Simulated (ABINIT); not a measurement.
# Electron bands of CsHgF₃

CsHgF₃ in the cubic space group Pm3̄m, a = 4.570 Å. The bands below were computed with LDA in ABINIT (a plane-wave cutoff of 980 eV). Dots are the computed points. Zero is the top of the valence band.

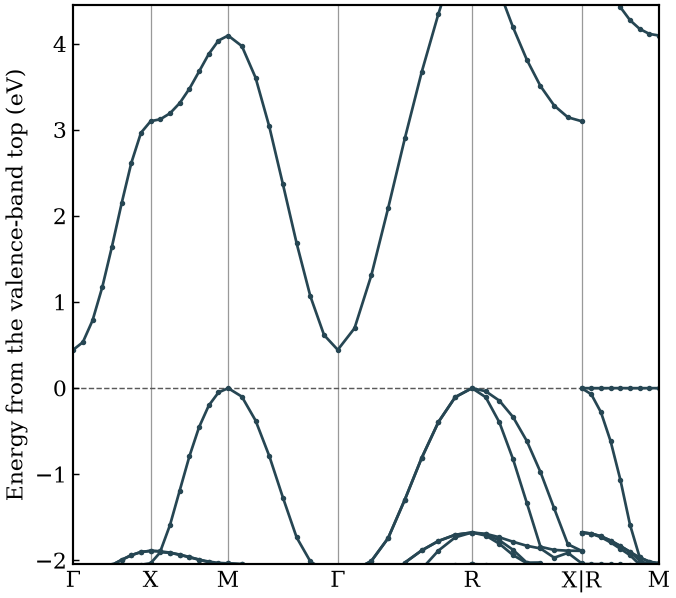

## Read from the plot

1. Where on the path does the valence band peak?
2. Where is the bottom of the conduction band?
3. Is the gap on this path direct, and how large is it?

## Answers

1. At M and R.
2. At Γ.
3. Indirect, 0.44 eV; the smallest vertical gap is 2.58 eV.

Spin–orbit coupling is left out; with Hg in the crystal it would split and shift some of these bands, gaps included.

Wall times in the study that this comes from, which may hold more runs than are used here (ABINIT, LDA, CsHgF3, 5 atoms, cutoff 36 Ha), all on 8 MPI ranks of Arm Neoverse N1, shared host:

| run | k-mesh | wall time |
| --- | --- | --- |
| SCF | 4×4×4 | 50 s |
| bands | – | 96 s |

Each time is that of one step. Some steps read the files of earlier runs, which need not all be listed here.
